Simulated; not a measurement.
## Optical spectrum of MoSe2 (model structure), level by level

Settings are changed, step by step, from a base run on MoSe2 (model structure). The structure is a model built here, which may or may not match a known phase.

Calculated with an electronic-structure code; DFT, PBE, plane-wave PAW, default files, scalar-relativistic, independent-particle optical response without local fields.

### 1. The structure

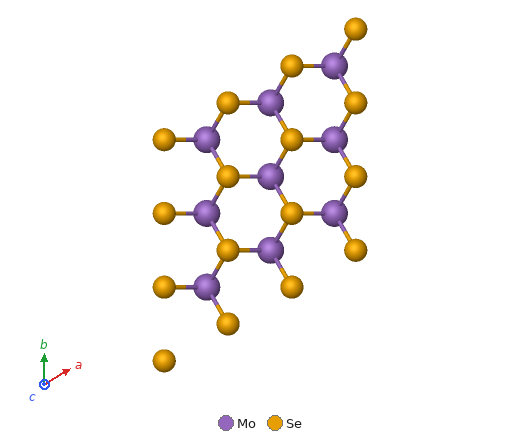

The starting structure, seen from above (molybdenum purple, selenium orange). 3×3×1 cells are drawn. Bonds to atoms that aren't drawn are left out. Some periodic images of atoms are drawn too.

The cell holds 3 atoms: 1 Mo and 2 Se. Cell: a = 3.394 Å, b = 3.394 Å, c = 30.419 Å, α = 90.0°, β = 90.0°, γ = 60.0°. All S replaced by Se in a single layer of MoS2. Vacuum lies along c. The height across the vacuum is the one that the program set for its solve, not the one typed.

### 2. Relaxation

Spectra hang on bond lengths, so the cell is first brought to its minimum.

This step: DFT, PBE, plane-wave PAW, default files, scalar-relativistic, relaxation.

input.yaml

```yaml
crystal:
  lattice:
    - [3.3943956, 0.0, 0.0]
    - [1.6971978, 2.93963283, 0.0]
    - [0.0, 0.0, 19.08115]
  atoms:
    - { symbol: Mo, position: [0.66666667, 0.66666667, 0.5001731] }
    - { symbol: Se, position: [0.0, 0.0, 0.41327313] }
    - { symbol: Se, position: [0.0, 0.0, 0.58672687] }
  periodic: [true, true, false]
kpoints:
  mp_grid: { grid: [9, 9, 1] }
scf:
  occupations: { method: fermi_dirac, width: 0.05 }
hamiltonian:
  xc: pbe
  pseudopotentials: { kind: paw }
output:
  forces: true
  stress: true
relax:
  f_tol: 0.02
  max_steps: 50
  cell: {}
```

On the command line:

```bash
> dft run input.yaml --threads 4 --pin off --max-ram 8192MiB --backend cpu --events-out ev --progress --plain --runs-dir out
```

Numbers of over 12 decimals in the logs are rounded to 6 here.

The program printed:

```text
[...]
cell:  # Å, volume = 290.3471 Å³
    - [3.319848, 0, 0]
    - [1.659924, 2.875073, 0]
    - [0, 0, 30.419393662002]
  atoms:
    - { symbol: Mo, position: [0.666667, 0.666667, 0.313671] }
    - { symbol: Se, position: [-5.659360386251371e-19, 3.7007434016308455e-17, 0.258807] }
    - { symbol: Se, position: [6.616012501899331e-19, 3.700743401630845e-17, 0.368534] }
[key lines of the parts left out:]
SCF converged after 8 iterations
Free energy (F): -15896.226668 eV
Fermi energy:    -4.596164 eV
P = ½ c Tr σ = 0.0008 N/m
```

The job ended after 13 s (4 threads of Arm Neoverse V2, shared host; peak memory 0.56 GiB; 48 s of CPU time).

With the open boundary the program solves in a cell lengthened to 30.4 Å along the normal; volumes below are of that cell.

Step by step:

| step | energy less that of the first step (eV) | largest force component (eV/Å) | volume (Å³) |
| --- | --- | --- | --- |
| 1 | 0.0000 | 0.2094 | 303.53 |
| 2 | -0.0373 | 0.0902 | 286.54 |
| 3 | -0.0406 | 0.0887 | 290.75 |
| 4 | -0.0409 | 0.0237 | 290.50 |
| 5 | -0.0409 | 0.0003 | 290.35 |
| 6* | -0.0406 | 0.0003 | 290.35 |

Relaxation steps marked * repeat the geometry before them on a plane-wave basis chosen anew for their cell, so energy and pressure can jump there.

The run keeps the 6 symmetry operations that it works with, so distortions that break them were not tested.

| cell as run | before | after | change |
| --- | --- | --- | --- |
| a (Å) | 3.394 | 3.320 | -2.2 % |
| b (Å) | 3.394 | 3.320 | -2.2 % |

The atoms that moved most (Å, along periodic axes as changes of fractional coordinates times the final cell, across vacuum about the mean position):

| atom | dx | dy | dz | length |
| --- | --- | --- | --- | --- |
| Se3 | 0.000 | 0.000 | 0.015 | 0.015 |
| Se2 | 0.000 | 0.000 | -0.013 | 0.013 |

Final coordinates:

```cif
data_structure
_symmetry_space_group_name_H-M 'P 1'
_symmetry_Int_Tables_number 1
_cell_length_a 3.3198
_cell_length_b 3.3198
_cell_length_c 30.4194
_cell_angle_alpha 90.000
_cell_angle_beta 90.000
_cell_angle_gamma 60.000
_cell_volume 290.35
loop_
_atom_site_label
_atom_site_type_symbol
_atom_site_fract_x
_atom_site_fract_y
_atom_site_fract_z
_atom_site_occupancy
Mo1 Mo 0.66667 0.66667 0.31367 1
Se2 Se 0.00000 0.00000 0.25881 1
Se3 Se 0.00000 0.00000 0.36853 1
```

The relaxation ends with a largest force component of 3.2e-4 eV/Å.

### 3. Spectrum

The spectrum is a sum over vertical transitions between filled and empty bands at the fixed density, so many empty bands are needed.

This step: DFT, PBE, plane-wave PAW, default files, scalar-relativistic, independent-particle optical response without local fields.

input.yaml

```yaml
crystal:
  lattice:
    - [3.3198478681, 0.0, 0.0]
    - [1.659923934, 2.8750725904, 0.0]
    - [0.0, 0.0, 18.34]
  atoms:
    - { symbol: Mo, position: [0.6666666667, 0.6666666667, 0.5000006792] }
    - { symbol: Se, position: [0.0, 0.0, 0.4090009577] }
    - { symbol: Se, position: [0.0, 0.0, 0.5909990423] }
kpoints:
  mp_grid: { grid: [9, 9, 1] }
scf:
  occupations: { method: fixed }
hamiltonian:
  xc: pbe
  pseudopotentials: { kind: paw }
output:
  optics:
    e_range: [0, 10]
    de: 0.05
    sigma: 0.05
    nscf_kmesh: { grid: [18, 18, 1] }
    bands: { spectra_wanted_up_to: 10 }
```

The program printed:

```text
[...]
Crystal: 3 atoms, lattice volume = 175.052 Å³
Basis set: ecut = 420 eV, 3457 PW (Γ)
Bands: 28, of which v1, the nominal top of the filled ones, is band 23 counted from 1 (22 counted from 0)
[...]
k-points: 12 of 81 (time reversal used)
[...]
SCF 1 converged in 10 iterations: F = -15896.226686 eV  dr2 = 1.17e-12
[...]
SCF converged after 10 iterations
Free energy (F): -15896.226686 eV
[...]
Fermi energy:    0.689273 eV
[...]
(head of the table of spectra)
# eps_inf(xx yy zz) = 6.803813 6.803813 3.909975
# eps_inf_bands = all
# eps_inf_summed_bands(xx yy zz) = 6.749880 6.749880 3.863004
# eps_inf_completed(xx yy zz) = 6.803813 6.803813 3.909975
# k_sum = mesh_cells
# eps2_relative_error = 0.0016
# eps_inf_relative_error = 0.0039
# f_sum_n_eff(xx yy zz) = 20.311676 20.311676 20.757531 of n_electrons = 46.000000
# f_sum_n_eff_momentum_only(xx yy zz) = 18.606114 18.606114 18.901215
# n_bands = 45
# n_bands_set_by = photon_energy
# valid_up_to_ev = 13.181458
# evaluated_top_ev = 77.650000
# all_electron_strengths = true
# band_completion = completed
# lanczos_steps = 10
# wanted_up_to_ev = 10.000000
# change_inside_cells = 0.0016 (estimated)
```

Elapsed: 32 s, on 4 threads; peak memory 1.1 GiB.

Read-outs, printed or worked out from the files:

```
static polarisability along x                         : 8.470 Å
onset (0.5 % absorbance, or the direct gap if higher) : 1.449 eV
strongest absorbance peak                             : 2.367 eV
peak absorbance                                       : 25.63 %
least direct gap on the mesh                          : 1.449 eV
bands summed                                          : 45
spectra valid up to                                   : 13.18 eV
program's estimate of the k-sum error in Im epsilon   : 0.16 %
electrons in the f-sum                                : 20.31
```

The absorbance of the free sheet, E ∥ x or y has structure finer than the step of the table below, so its rows give means over 0.5 eV, whole bins alone (the curve runs from 0 to 10 eV). Peaks (eV: height): 2.35: 25.2, 3.00: 24.2, 3.90: 23.0, 4.65: 18.2, 5.85: 19.0, 8.00: 9.06, 9.75: 18.2.

Table of absorbance of the free sheet, E ∥ x or y by photon energy; means over each step:

| photon energy (eV) | absorbance of the free sheet, E ∥ x or y (%) |
| --- | --- |
| 1.0 | 0 |
| 1.5 | 2.77 |
| 2.0 | 6.30 |
| 2.5 | 17.9 |
| 3.0 | 17.8 |
| 3.5 | 15.9 |
| 4.0 | 18.2 |
| 4.5 | 15.4 |
| 5.0 | 13.6 |
| 5.5 | 15.7 |
| 6.0 | 13.4 |
| 6.5 | 6.98 |
| 7.0 | 7.54 |
| 7.5 | 4.14 |
| 8.0 | 7.67 |
| 8.5 | 6.82 |
| 9.0 | 8.68 |
| 9.5 | 15.0 |

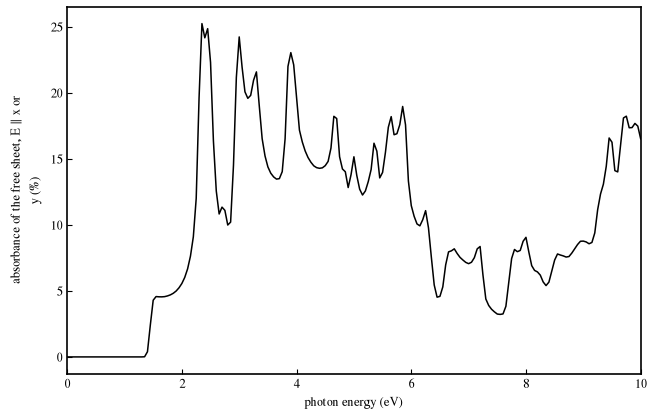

Absorbance of the free sheet, E ∥ x or y against photon energy.

### 4. Sum at the mesh points, 16×16×1

How good is the plain sum over mesh points?

Edit input.yaml of step 3 so:

```diff
@@ -21,3 +21,4 @@
     sigma: 0.05
-    nscf_kmesh: { grid: [18, 18, 1] }
+    nscf_kmesh: { grid: [16, 16, 1] }
+    kdotp_interpolation: "off"
     bands: { spectra_wanted_up_to: 10 }
```

The program printed:

```text
[...]
Crystal: 3 atoms, lattice volume = 175.052 Å³
Basis set: ecut = 420 eV, 3457 PW (Γ)
Bands: 28, of which v1, the nominal top of the filled ones, is band 23 counted from 1 (22 counted from 0)
[...]
k-points: 12 of 81 (time reversal used)
[...]
SCF 1 converged in 10 iterations: F = -15896.226686 eV  dr2 = 1.17e-12
[...]
SCF converged after 10 iterations
Free energy (F): -15896.226686 eV
[...]
Fermi energy:    0.689273 eV
[...]
(head of the table of spectra)
# eps_inf(xx yy zz) = 6.803544 6.803544 3.910054
# eps_inf_bands = all
# eps_inf_summed_bands(xx yy zz) = 6.749502 6.749502 3.863156
# eps_inf_completed(xx yy zz) = 6.803544 6.803544 3.910054
# k_sum = mesh_points (output.optics.kdotp_interpolation: off)
# eps_inf_relative_error = 0.0043
# f_sum_n_eff(xx yy zz) = 20.299081 20.299081 20.757693 of n_electrons = 46.000000
# f_sum_n_eff_momentum_only(xx yy zz) = 18.599826 18.599826 18.902803
# n_bands = 45
# n_bands_set_by = photon_energy
# valid_up_to_ev = 13.188858
# evaluated_top_ev = 77.650000
# all_electron_strengths = true
# band_completion = completed
# lanczos_steps = 10
# wanted_up_to_ev = 10.000000
```

Elapsed: 15 s, on 4 threads; peak memory 0.64 GiB; 54 s of CPU time.

Read-outs, printed or worked out from the files:

* least direct gap on the mesh: 1.532 eV
* spectra valid up to: 13.19 eV
* electrons in the f-sum: 20.30

The sum runs over mesh points 0.14 Å⁻¹ apart with no interpolation, so peaks are partly noise of the mesh and static values carry its error.

The absorbance of the free sheet has structure finer than the step of the table below, so its rows give means over 0.5 eV, whole bins alone (the curve runs from 0 to 10 eV). Peaks (eV: height): base run 2.35: 25.2, 3.00: 24.2, 3.90: 23.0, 4.65: 18.2, 5.85: 19.0, 8.00: 9.06, 9.75: 18.2; sum at the mesh points, 16×16×1 2.35: 25.4, 3.00: 27.1, 3.35: 28.1, 3.85: 29.4, 4.00: 27.1, 4.45: 27.9, 9.65: 24.3.

The runs together. The absorbance of the free sheet by photon energy; means over each step:

| photon energy (eV) | base run (%) | sum at the mesh points, 16×16×1 (%) |
| --- | --- | --- |
| 1.0 | 0 | 0 |
| 1.5 | 2.77 | 2.87 |
| 2.0 | 6.30 | 5.76 |
| 2.5 | 17.9 | 18.3 |
| 3.0 | 17.8 | 16.5 |
| 3.5 | 15.9 | 14.9 |
| 4.0 | 18.2 | 18.5 |
| 4.5 | 15.4 | 14.1 |
| 5.0 | 13.6 | 14.3 |
| 5.5 | 15.7 | 14.9 |
| 6.0 | 13.4 | 13.3 |
| 6.5 | 6.98 | 7.16 |
| 7.0 | 7.54 | 7.02 |
| 7.5 | 4.14 | 4.31 |
| 8.0 | 7.67 | 7.46 |
| 8.5 | 6.82 | 7.09 |
| 9.0 | 8.68 | 7.25 |
| 9.5 | 15.0 | 16.0 |

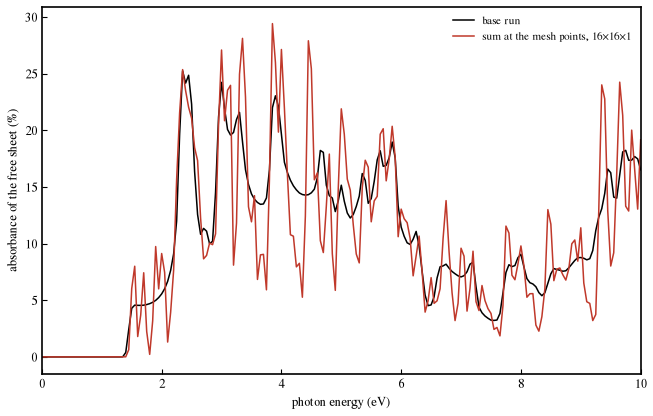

Absorbance of the free sheet against photon energy.

The static polarisability stays at 8.47 Å and the least direct gap goes from 1.45 to 1.53 eV, in 45 % of the base run's time.

### 5. Open boundary along the normal

A sheet's results per area should not hang on the cell's height; this step tests that.

Edit input.yaml of step 4 so:

```diff
@@ -9,2 +9,3 @@
     - { symbol: Se, position: [0.0, 0.0, 0.5909990423] }
+  periodic: [true, true, false]
 kpoints:
@@ -21,4 +22,3 @@
     sigma: 0.05
-    nscf_kmesh: { grid: [16, 16, 1] }
-    kdotp_interpolation: "off"
+    nscf_kmesh: { grid: [18, 18, 1] }
     bands: { spectra_wanted_up_to: 10 }
```

The program printed:

```text
[...]
Crystal: 3 atoms, lattice volume = 290.884 Å³
Basis set: ecut = 420 eV, 5777 PW (Γ)
Bands: 28, of which v1, the nominal top of the filled ones, is band 23 counted from 1 (22 counted from 0)
[...]
k-points: 12 of 81 (time reversal used)
[...]
SCF 1 converged in 11 iterations: F = -15896.226629 eV  dr2 = 5.45e-13
[...]
SCF converged after 11 iterations
Free energy (F): -15896.226629 eV
[...]
Fermi energy:    -5.319523 eV
[...]
(head of the table of spectra)
# eps_inf(xx yy zz) = 4.492581 4.492581 2.751218
# eps_inf_bands = all
# eps_inf_summed_bands(xx yy zz) = 4.461292 4.461292 2.723744
# eps_inf_completed(xx yy zz) = 4.492581 4.492581 2.751218
# k_sum = mesh_cells
# eps2_relative_error = 0.0016
# eps_inf_relative_error = 0.0039
# f_sum_n_eff(xx yy zz) = 20.393765 20.393765 20.824528 of n_electrons = 46.000000
# f_sum_n_eff_momentum_only(xx yy zz) = 18.673000 18.673000 18.959012
# n_bands = 50
# n_bands_set_by = photon_energy
# valid_up_to_ev = 13.438223
# evaluated_top_ev = 78.150000
# all_electron_strengths = true
# band_completion = completed
# lanczos_steps = 9
# wanted_up_to_ev = 10.000000
# change_inside_cells = 0.0010 (estimated)
```

Elapsed: 59 s, on 4 threads; peak memory 1.3 GiB.

Read-outs, printed or worked out from the files:

- least direct gap on the mesh: 1.449 eV
- bands summed: 50
- spectra valid up to: 13.44 eV
- electrons in the f-sum: 20.39

The absorbance of the free sheet has structure finer than the step of the table below, so its rows give means over 0.5 eV, whole bins alone (the curve runs from 0 to 10 eV). Peaks (eV: height): base run 2.35: 25.2, 3.00: 24.2, 3.90: 23.0, 4.65: 18.2, 5.85: 19.0, 8.00: 9.06, 9.75: 18.2; open boundary along the normal 2.35: 25.2, 3.00: 24.2, 3.90: 23.0, 4.65: 18.2, 5.85: 19.0, 8.00: 9.06, 9.85: 17.4.

The runs together. Absorbance of the free sheet against photon energy; means over each step:

| photon energy (eV) | base run (%) | open boundary along the normal (%) |
| --- | --- | --- |
| 1.0 | 0 | 0 |
| 1.5 | 2.77 | 2.77 |
| 2.0 | 6.30 | 6.30 |
| 2.5 | 17.9 | 17.9 |
| 3.0 | 17.8 | 17.8 |
| 3.5 | 15.9 | 15.9 |
| 4.0 | 18.2 | 18.2 |
| 4.5 | 15.4 | 15.4 |
| 5.0 | 13.6 | 13.6 |
| 5.5 | 15.7 | 15.7 |
| 6.0 | 13.4 | 13.4 |
| 6.5 | 6.98 | 6.96 |
| 7.0 | 7.54 | 7.57 |
| 7.5 | 4.14 | 4.14 |
| 8.0 | 7.67 | 7.40 |
| 8.5 | 6.82 | 7.19 |
| 9.0 | 8.68 | 9.14 |
| 9.5 | 15.0 | 14.0 |

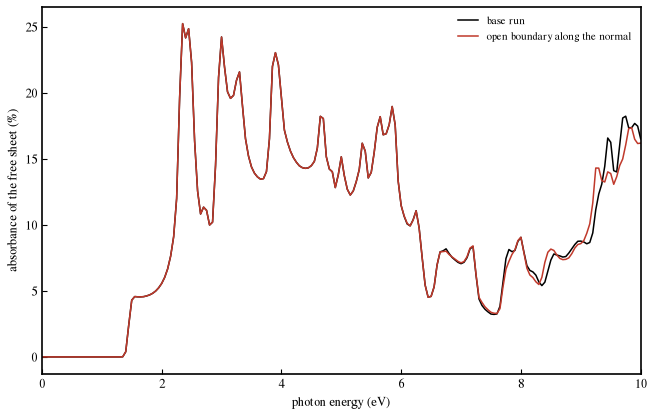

Absorbance of the free sheet, plotted against photon energy.

The static polarisability stays at 8.47 Å, the least direct gap stays at 1.45 eV, the onset stays at 1.45 eV and the strongest peak stays at 2.37 eV, at 1.8 times the base run's time.

### 6. A changed input

In this try the input is made faulty on purpose, to show what that does.

Edit input.yaml of step 5 so:

```diff
@@ -9,3 +9,2 @@
     - { symbol: Se, position: [0.0, 0.0, 0.5909990423] }
-  periodic: [true, true, false]
 kpoints:
@@ -13,3 +12,4 @@
 scf:
-  occupations: { method: fixed }
+  occupations: { method: gaussian, width: 1.0 }
+  max_iter: 100
 hamiltonian:
```

The program printed:

```text
Warning: the atoms were moved onto the symmetric positions of the space group found under crystal.symmetry.tolerance 1.0e-5 (fractional; no operation is sought that the atoms, as they stand in a round, miss by more than twice it, and no atom is moved by as much as it), and the run uses the moved positions. Before a round's move an operation carried an atom to 1.66e-5 Å from where it should land, the largest such dist [...]
band count auto-derived: 33 (N_el = 46.0; filled up to band 23; 28 by the electrons, moments and atoms)
[...]
Crystal: 3 atoms, lattice volume = 175.052 Å³
Basis set: ecut = 420 eV, 3457 PW (Γ)
Bands: 33, of which v1, the nominal top of the filled ones, is band 23 counted from 1 (22 counted from 0)
Symmetry: 12 space group operations
[...]
k-points: 12 of 81 (time reversal used)
[...]
SCF iter   1: F=—  HF=-15896.293192 eV  |F-HF|=—  |Δ(HF+E_count)|=         —  Δρ=2.78e-3  dr2=5.26e-3  ethr=1.77e-3  ⟨swp⟩=7.6  Hψ=1868  notcnv=0
[...]
SCF iter   9: F=-15896.301932 eV  HF=-15896.301932 eV  |F-HF|=1.09e-11  |Δ(HF+E_count)|=  3.46e-11  Δρ=5.52e-8  dr2=6.82e-12  ethr=1.00e-12  ⟨swp⟩=10.8  Hψ=1555  notcnv=0
SCF 1 converged in 9 iterations: F = -15896.301932 eV  dr2 = 6.82e-12
[...]
NSCF: frozen V_eff on 37 k-points
[...]
output.optics: what the bands over the 61 summed would add to eps1, eps2 and the energy-loss function is held between a lower and an upper bound (6 Lanczos steps). eps1, eps2 and their loss function (loss_summed_bands) are given on every row as the summed bands alone make them. Along an axis, on a row where the two bounds hold the loss function to about 1 % of the greater of itself and 0.5 % of |1/eps|, its cell (loss_completed) is given, with the completed eps1 and eps2 that it is formed of (a cell that is left empty reads nan in the table and null in the record). The two bounds hold it so along every axis on all 201 rows up to 10.000 eV. [rest of the remark cut]
SCF converged after 9 iterations
Free energy (F): -15896.301932 eV
[...]
Internal energy: -15895.932752 eV  (E = F + TS)
E sigma→0 (E₀):  -15896.117342 eV
Entropy (-TS):   -0.369180 eV (-123.060 meV/atom)
Fermi energy:    1.326231 eV
[...]
--- Band table (eV; the first three rows and the last of 12) ---
  k-point 0: bands = [... 19 lower, -1.1445, -0.4739, -0.4739, 0.4309, 3.5035, 3.5035, 3.7374, 3.7374, ... 6 higher]
  k-point 1: bands = [... 19 lower, -1.2879, -0.7342, -0.2886, 0.3663, 3.1106, 3.1113, 3.4981, 3.7437, ... 6 higher]
  k-point 2: bands = [... 19 lower, -1.2714, -0.8593, -0.5398, 0.0214, 2.5364, 3.0178, 3.0771, 4.1916, ... 6 higher]
  k-point 11: bands = [... 19 lower, -2.7092, -2.2371, -1.4284, 0.6793, 2.1325, 3.2685, 3.7247, 5.0086, ... 6 higher]
```

It took 38 s on 4 threads; peak memory 1.1 GiB.

The run finished. A setting was moved off its sound value on purpose, so it serves as a test and not as the result.

The fault put into the input: a smearing of electronvolts (scf.occupations = {"method": "gaussian", "width": 1.0}).

The cure is to go back to the base run's input.

The static polarisability goes from 8.47 to 8.45 Å, the least direct gap stays at 1.45 eV, the onset stays at 1.45 eV and the strongest peak stays at 2.37 eV, at about the same cost.

The absorbance of the free sheet has structure finer than the step of the table below, so its rows give means over 0.5 eV, whole bins alone (the curve runs from 0 to 10 eV). Peaks (eV: height): sound run 2.35: 25.2, 3.00: 24.2, 3.90: 23.0, 4.65: 18.2, 5.85: 19.0, 8.00: 9.06, 9.75: 18.2; this run 2.35: 25.3, 3.00: 23.7, 3.90: 23.2, 4.70: 18.3, 5.85: 18.6, 8.00: 9.16, 9.75: 18.2.

The runs together. The absorbance of the free sheet by photon energy; means over each step:

| photon energy (eV) | sound run (%) | this run (%) |
| --- | --- | --- |
| 1.0 | 0 | 0 |
| 1.5 | 2.77 | 2.72 |
| 2.0 | 6.30 | 6.21 |
| 2.5 | 17.9 | 17.9 |
| 3.0 | 17.8 | 17.7 |
| 3.5 | 15.9 | 15.9 |
| 4.0 | 18.2 | 18.2 |
| 4.5 | 15.4 | 15.3 |
| 5.0 | 13.6 | 13.6 |
| 5.5 | 15.7 | 15.6 |
| 6.0 | 13.4 | 13.6 |
| 6.5 | 6.98 | 6.98 |
| 7.0 | 7.54 | 7.57 |
| 7.5 | 4.14 | 4.17 |
| 8.0 | 7.67 | 7.75 |
| 8.5 | 6.82 | 6.86 |
| 9.0 | 8.68 | 8.69 |
| 9.5 | 15.0 | 14.9 |

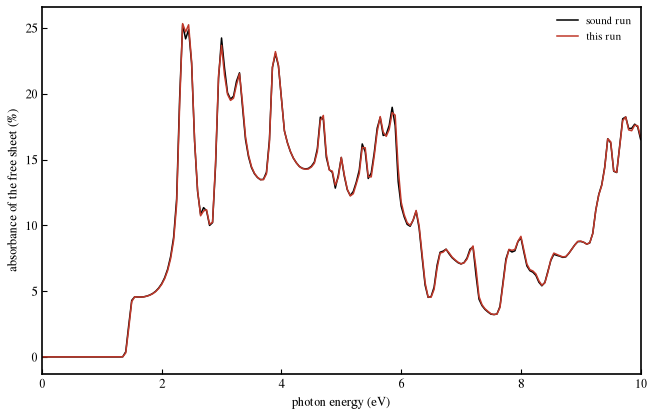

Absorbance of the free sheet against photon energy.

(Continued in part 2 of 2.)

[Logs are printed without paths, hosts, clocks, repeated set-up lines and the standing remarks that a program may print on its own settings, such as how far it seeks lower states.]

[Hosts, paths, dates, database ids (printed as entryN), source tags and the programs' standing remarks are cut or masked in the printed files.]
